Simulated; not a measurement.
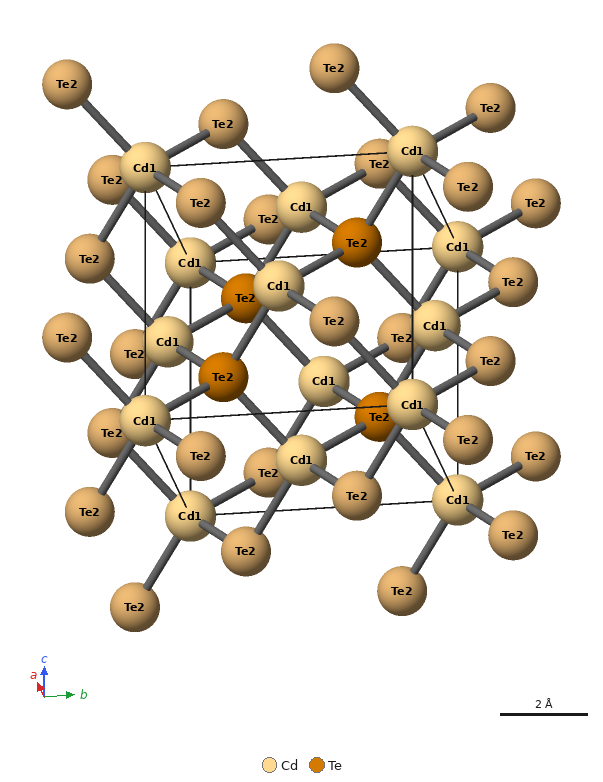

Figure 1. The input geometry (ball-and-stick view of the cell 4 times as large as that of the calculation, set on its symmetry axes, seen at an oblique angle; neighbours outside the cell are drawn fainter; atoms are numbered from 1 in the order of the input). Near neighbours in the crystal (not all of them lie inside the picture): Cd has 4 Te at 2.72 Å; Te has 4 Cd at 2.72 Å.

Field-gradient calculation of CdTe

- system: CdTe (2 atoms in the cell)
- method: DFT, r2SCAN, plane-wave PAW, default files, scalar-relativistic, frozen cores, no spin polarisation

It belongs to a series of runs on one base structure; here: functional r2SCAN at the relaxed positions. Figures and captions count atoms from 1; the log counts them from 0 in places.

**What the program printed**
```
Cd, Te: output.efg is read without spin–orbit coupling, which moves field gradients at and beside such atoms by some per cent and up to a factor of two; PAW files take it under magnetization.noncollinear and magnetization.spin_orbit
Engine: dft, x86_64-unknown-linux-gnu
Pseudopotentials: kind: paw
Pseudopotential: Cd, paw, valence charge 20, recommended cutoff 500 eV (meta_gga), Cd.paw
Pseudopotential: Te, paw, valence charge 16, recommended cutoff 500 eV (meta_gga), Te.paw
Functional definition: r2SCAN
  parameter k0 = 0.174
  parameter k1 = 0.065
  parameter a1 = 4.9479
  exchange = r2scan_x(k0 = k0, k1 = k1, a1 = a1)
  correlation = r2scan_c
Crystal: 2 atoms, lattice volume = 61.918 Å³
Basis set: ecut = 500 eV, 1591 PW (Γ), exchange–correlation on 144×144×144 points (64 copies of the dense FFT grid, shifted against one another)
Bands: 22, of which v1, the nominal top of the filled ones, is band 18 counted from 1 (17 counted from 0)
Symmetry: 24 space group operations
Space group: F-43m (ITA 216), of the structure as read, at distance tolerance 4.0e-5 Å
k-points: 72 of 1728 (time reversal used)
Non-local potential: Cd, projectors of the file, l = 0: 3, l = 1: 2, l = 2: 2, l = 3: 1
Non-local potential: Te, projectors of the file, l = 0: 2, l = 1: 2, l = 2: 2, l = 3: 2
PAW form: soft (Blöchl's): semilocal exchange-correlation on the pseudo side does not see the compensation charge
PAW frozen core: Cd, as the file was generated: the input asks for it (`frozen_core: stored`)
PAW frozen core: Te, as the file was generated: the input asks for it (`frozen_core: stored`)
PAW one-centre angular grid: Cd, 590 points (default); XC on 160 Gauss nodes
PAW one-centre angular grid: Te, 590 points (default); XC on 160 Gauss nodes
Initial density: superposition of atomic densities (neutral atoms: chi_scale 0, normalization atom), corrected by the library's trained network
Initial wavefunctions: pseudopotential atomic-orbital guess
Functional: x = r2scan, c = r2scan; τ floored in thin density (d = 2e-4 eV/Å³)
SCF iter   1: F=—  HF=-15263.962697 eV  |F-HF|=—  |Δ(HF+E_count)|=         —  Δρ=4.96e-3  dr2=1.07e-2  dr2_τ=1.05e-2  ethr=1.77e-3  ⟨swp⟩=6.3  Hψ=7640  notcnv=0
preconditioner: auto → none  [insulator: Δε(μ)=1.539 eV  Ē_g=12.516 eV  σ=0.020 eV  W_gap=1.00  n_scr=14 (ndim 8)  ℏωp=20.0 eV  f_vac=0.160  D(μ)=0.00/eV (n_scr^D=0)  ε∞_Penn≈3.6]
SCF iter   2: F=—  HF=-15263.971420 eV  |F-HF|=—  |Δ(HF+E_count)|=   8.72e-3  Δρ=2.44e-3  dr2=1.69e-3  dr2_τ=3.78e-4  ethr=2.98e-5  ⟨swp⟩=4.0  Hψ=4075  notcnv=0
SCF iter   3: F=—  HF=-15263.971810 eV  |F-HF|=—  |Δ(HF+E_count)|=   3.90e-4  Δρ=1.23e-3  dr2=4.09e-4  dr2_τ=5.53e-5  ethr=4.71e-6  ⟨swp⟩=2.0  Hψ=2434  notcnv=0
SCF iter   4: F=—  HF=-15263.972057 eV  |F-HF|=—  |Δ(HF+E_count)|=   2.47e-4  Δρ=1.47e-4  dr2=1.00e-5  dr2_τ=1.87e-6  ethr=1.14e-6  ⟨swp⟩=2.0  Hψ=2240  notcnv=0
SCF iter   5: F=—  HF=-15263.972062 eV  |F-HF|=—  |Δ(HF+E_count)|=   4.86e-6  Δρ=3.10e-5  dr2=3.34e-7  dr2_τ=2.78e-8  ethr=2.78e-8  ⟨swp⟩=2.0  Hψ=2592  notcnv=0
SCF iter   6: F=-15263.972062 eV  HF=-15263.972062 eV  |F-HF|=6.01e-9  |Δ(HF+E_count)|=   2.67e-7  Δρ=4.72e-6  dr2=1.02e-8  dr2_τ=2.39e-9  ethr=2.78e-10  ⟨swp⟩=11.5  Hψ=11415  notcnv=0
SCF 1 converged in 6 iterations: F = -15263.972062 eV  dr2 = 1.02e-8
  greatest PAW one-centre occupation: 1.001 electrons in one spin orbital (limit 2), on the Cd atom at site 0 (counted from 0), in its partial waves of l = 1
```

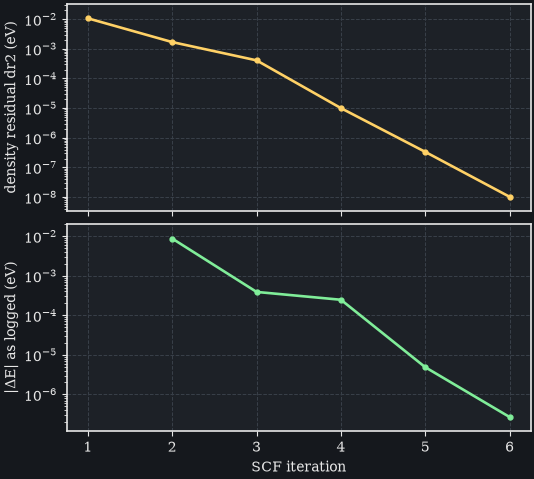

Figure 2. Convergence of the self-consistent field: density residual dr2 and size of the energy change against the SCF iteration. The residual falls at every step.

```
SCF converged after 6 iterations
Free energy (F): -15263.972062 eV
Harris-Foulkes:  -15263.972062 eV  (|F-HF|=6.01e-9)
Internal energy: -15263.972062 eV  (E = F + TS)
E sigma→0 (E₀):  -15263.972062 eV
Fermi energy:    9.441156 eV
--- Per-component energies (eV) ---
  E_band       = -786.518715
  E_kinetic    = 688.223119
  E_local      = -5213.472095  (includes V_loc(G=0)·N_el)
  E_nonlocal   = -275.957192
  E_hartree    = 2651.355078
  E_xc         = -284.947532
  E_vxc        = -359.726968  (∫ρ·V_xc dr)
  E_paw        = -8792.562360  (= ΣΔE_a)
  E_vpaw       = -952.592890  (= ΣTr[D̂ρ^β])
  E_aug_tail   = -0.000032  (compensation charges beyond the density's cutoff)
  E_vtau       = 24.295088  (kinetic-family band-sum trace: ∫τ·v_τ [+ j·A + Jᵃ·Aᵃ] dr)
  E_ewald      = -4036.611048
  E_smearing   = -0.000000  (= −TS)
  E_closure    = 0.000000  (closes the sum)
  Σ components = -15263.972062   (vs F -15263.972062, Δ=0.00e0)
--- Forces (eV/Å), atoms counted from 1 ---
  atom   1  Cd     0.00000000     0.00000000     0.00000000
  atom   2  Te    -0.00000000     0.00000000    -0.00000000
  max |Σ_I F_I| component: 1.09e-16 eV/Å
--- Stress (GPa, compression-positive) ---
        7.064662       0.000000      -0.000000
        0.000000       7.064662       0.000000
       -0.000000       0.000000       7.064662
  P = ⅓ Tr σ = 7.0647 GPa (70.647 kbar)
--- PAW observables at the nuclei: V_zz in 10²¹ V/m², potentials from the cell's mean, atoms counted from 1 ---
  atom   1  Cd V_zz =    +0.000000   η = 0.0000   by run symmetry: forbidden
            electrostatic potential = -7705.594394 V   contact ρ = none
  atom   2  Te V_zz =    -0.000000   η = 0.0000   by run symmetry: forbidden
            electrostatic potential = -8647.678651 V   contact ρ = none
--- Band table (eV; the first three rows and the last of 72) ---
  k-point 0: bands = ["-96.5765", "-56.7259", "-56.7259", "-56.7259", "-28.3713", "-28.3713", "-28.3713", "-28.3554", "-28.3554", "-3.5041", "-0.3312", "-0.3312", "-0.3312", "0.0315", "0.0315", "8.6347", "8.6347", "8.6347", "10.2232", "13.6016", "13.6016", "13.6016"]
  k-point 1: bands = ["-96.5764", "-56.7259", "-56.7259", "-56.7259", "-28.3713", "-28.3713", "-28.3713", "-28.3554", "-28.3554", "-3.4702", "-0.3242", "-0.3242", "-0.3079", "0.0308", "0.0308", "7.9622", "8.5554", "8.5554", "10.7054", "13.5692", "13.7207", "13.7207"]
  k-point 2: bands = ["-96.5764", "-56.7260", "-56.7259", "-56.7259", "-28.3714", "-28.3712", "-28.3712", "-28.3553", "-28.3553", "-3.3771", "-0.3056", "-0.3056", "-0.2314", "0.0297", "0.0297", "6.8124", "8.3550", "8.3550", "11.1792", "13.8284", "13.9931", "13.9931"]
  k-point 71: bands = ["-96.5764", "-56.7261", "-56.7260", "-56.7260", "-28.3714", "-28.3713", "-28.3703", "-28.3553", "-28.3548", "-2.8502", "-0.1597", "-0.1547", "-0.0085", "0.0273", "0.8025", "3.9274", "5.8462", "5.9580", "13.5564", "13.6353", "14.8401", "15.3113"]
--- Löwdin populations: 2 sites ---
  site symbol       q [e]
     0     Cd     18.7950
     1     Te     16.9868
  spilling = 0.006060 (of n_electrons = 36.000000)
```

**File populations.tsv**
```
# site	symbol	l	j	q
# orbitals = lowdin
# n_electrons = 36.000000
# spilling = 0.006060
0	Cd	0_4S	-	1.995349
0	Cd	0_5S	-	0.820588
0	Cd	1_4P	-	5.999188
0	Cd	2_4D	-	9.979902
1	Te	0_5S	-	1.870211
1	Te	1_5P	-	5.117723
1	Te	2_4D	-	9.998891
```

**File rho_z.tsv**
```
# z_ang	rho[e/angstrom^3]
# format = dft-planar-average/11
# lattice	0.000000000	3.140000000	3.140000000
# lattice	3.140000000	0.000000000	3.140000000
# lattice	3.140000000	3.140000000	0.000000000
# sites	2
# site	48	0.000000000	0.000000000	0.000000000
# site	52	1.570000000	1.570000000	1.570000000
0.000000	1.340379e0
0.123351	1.322815e0
0.246702	1.234147e0
0.370053	1.116401e0
0.493403	1.014237e0
0.616754	9.564756e-1
0.740105	9.472677e-1
0.863456	9.681045e-1
0.986807	9.880535e-1
1.110158	9.771060e-1
1.233508	9.176707e-1
1.356859	8.099221e-1
1.480210	6.693139e-1
1.603561	5.194173e-1
1.726912	3.837307e-1
1.850263	2.783685e-1
1.973614	2.077221e-1
2.096964	1.648747e-1
2.220315	1.376830e-1
2.343666	1.172091e-1
2.467017	1.006926e-1
2.590368	8.804626e-2
2.713719	7.908825e-2
2.837070	7.379428e-2
2.960420	7.259235e-2
3.083771	7.643282e-2
3.207122	8.737084e-2
3.330473	1.095286e-1
3.453824	1.504664e-1
3.577175	2.212196e-1
3.700525	3.329260e-1
3.823876	4.910189e-1
3.947227	6.894413e-1
4.070578	9.075866e-1
4.193929	1.112623e0
4.317280	1.267084e0
```

**File v_z.tsv**
```
# z_ang	v_es[eV]	v_tot[eV]
# format = dft-planar-average/11
# xc	r2scan
# density_cutoff_ev	2000
# datasets	Cd=:simpson_from_first_knot:soft	Te=:simpson_from_first_knot:soft
# lattice	0.000000000	3.140000000	3.140000000
# lattice	3.140000000	0.000000000	3.140000000
# lattice	3.140000000	3.140000000	0.000000000
# sites	2
# site	48	0.000000000	0.000000000	0.000000000
# site	52	1.570000000	1.570000000	1.570000000
0.000000	3.471698e0	-8.740130e0
0.123351	2.812016e0	-9.702698e0
0.246702	2.507345e0	-1.017177e1
0.370053	2.647359e0	-1.008524e1
0.493403	3.232901e0	-9.473682e0
0.616754	4.195670e0	-8.388324e0
0.740105	5.410857e0	-6.956147e0
0.863456	6.703751e0	-5.394865e0
0.986807	7.870321e0	-3.925332e0
1.110158	8.718005e0	-2.734997e0
1.233508	9.123365e0	-1.977780e0
1.356859	9.088982e0	-1.664254e0
1.480210	8.769322e0	-1.610794e0
1.603561	8.393690e0	-1.573069e0
1.726912	8.151163e0	-1.346770e0
1.850263	8.168959e0	-8.305146e-1
1.973614	8.505143e0	-2.958436e-2
2.096964	9.136140e0	1.056176e0
2.220315	9.946362e0	2.318924e0
2.343666	1.074704e1	3.501495e0
2.467017	1.135686e1	4.435838e0
2.590368	1.171635e1	5.068969e0
2.713719	1.188591e1	5.419741e0
2.837070	1.190945e1	5.565321e0
2.960420	1.179659e1	5.499166e0
3.083771	1.154121e1	5.197668e0
3.207122	1.110590e1	4.705011e0
3.330473	1.048789e1	3.918873e0
3.453824	9.745868e0	2.717735e0
3.577175	8.955198e0	1.254088e0
3.700525	8.167836e0	-2.902249e-1
3.823876	7.403672e0	-1.850792e0
3.947227	6.658543e0	-3.351060e0
4.070578	5.920985e0	-4.765332e0
4.193929	5.154216e0	-6.137054e0
4.317280	4.313214e0	-7.487032e0
```

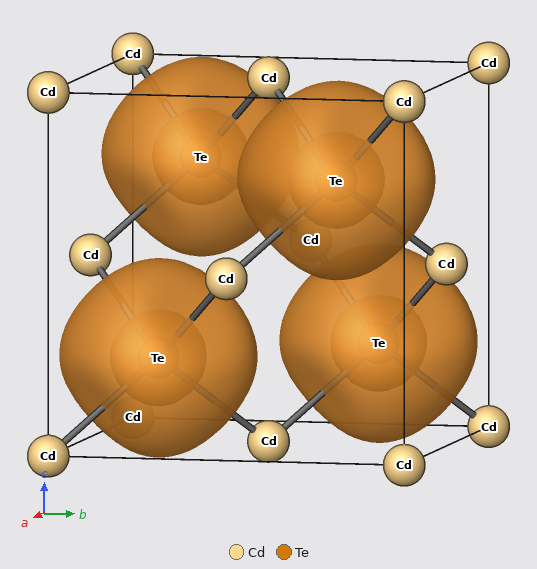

Figure 3. Isosurface of the ELF at 0.45 (orange), seen slightly off an axis. Core shells and regions of very low density are left out. Sticks mark near contacts. The outline is the cell set on symmetry axes. Along the contacts the grid gives the following. Cd–Te (2.72 Å): the ELF is about 0.50 at the midpoint. In a PAW calculation such maps are meaningful between the atoms, not at the nuclei.

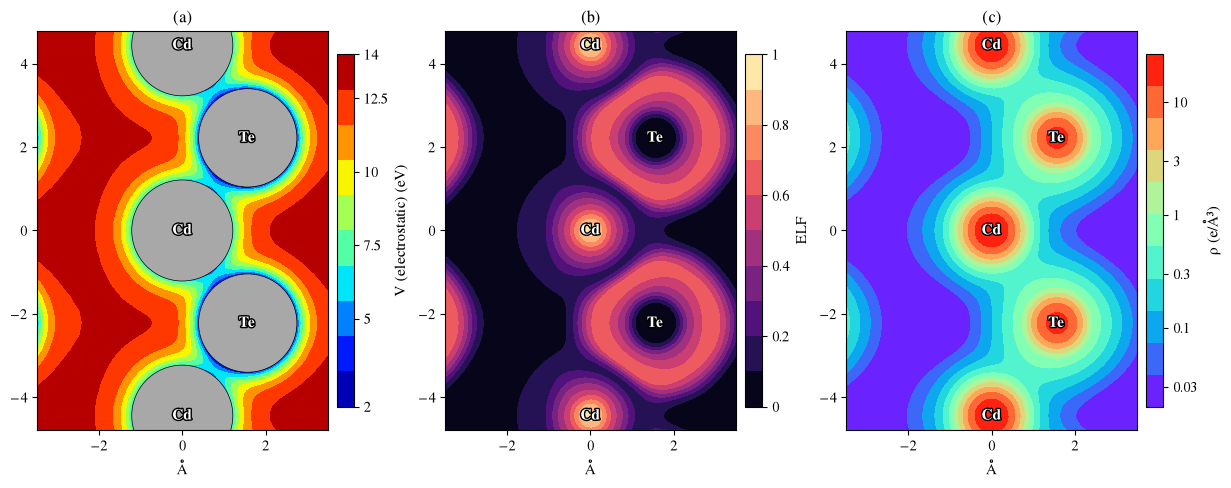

Figure 4. (a) electrostatic potential energy of an electron; (b) ELF; (c) valence pseudo-density on the (101) plane of the conventional cell. Grey discs, where drawn, cover atomic cores. The section cuts through Cd and Te sites. Cd–Te (2.72 Å): ρ is about 0.4 e/Å³ halfway; the ELF is about 0.50 at the midpoint. Away from the nuclei the density in this plane falls to 0.009 e/Å³ at its lowest. The strong features right at Cd lie inside the PAW spheres (semicore, d or f shells) and say nothing about bonding. Outside the cores the potential energy rises away from the atoms and is highest about 2.7 Å from the nearest atoms; outside the discs it spans about 11 eV, and its zero is arbitrary.

The run was set up as follows.

**The input**
```yaml
crystal:
  lattice:
    - [0.0, 3.14, 3.14]
    - [3.14, 0.0, 3.14]
    - [3.14, 3.14, 0.0]
  atoms:
    - { symbol: Cd, position: [0.0, 0.0, 0.0] }
    - { symbol: Te, position: [0.25, 0.25, 0.25] }
kpoints:
  mp_grid: { grid: [12, 12, 12] }
scf:
  occupations: { method: fermi_dirac, width: 0.02 }
hamiltonian:
  xc: r2scan
  pseudopotentials: { kind: paw, frozen_core: stored }
output:
  forces: true
  stress: true
  populations: true
  efg: {}
  write_density: true
  write_potential: true
  elf: true
  volumetric_format: npy
```

Run as:
```bash
dft run input.yaml --threads 1 --pin off --max-ram 3072MiB --backend cpu --events-out ev --progress --plain --runs-dir out
```

**Summary**

- outcome: converged
- space group (tolerance 0.01 Å): F-43m (216)
- electrons treated: 36
- free energy: −15263.9721 eV
- Fermi energy: 9.441 eV
- gap on the k-point mesh: 1.59 eV
- pressure: 7.06 GPa
- field gradient V_zz (10²¹ V/m²): zero at all sites
- largest force (length of the vector), held atoms and coordinates included: under 0.001 eV/Å
- hardware: 1 thread of Intel Xeon @ 2.50GHz (Skylake/Cascade Lake), 189 GiB of memory available, shared host
- wall time: 47 s
- peak memory: 0.62 GiB

**Remarks**

The program warns: the field gradients leave out spin–orbit coupling. The cell is under a pressure of 7.1 GPa at this level, so it is not at its equilibrium volume.
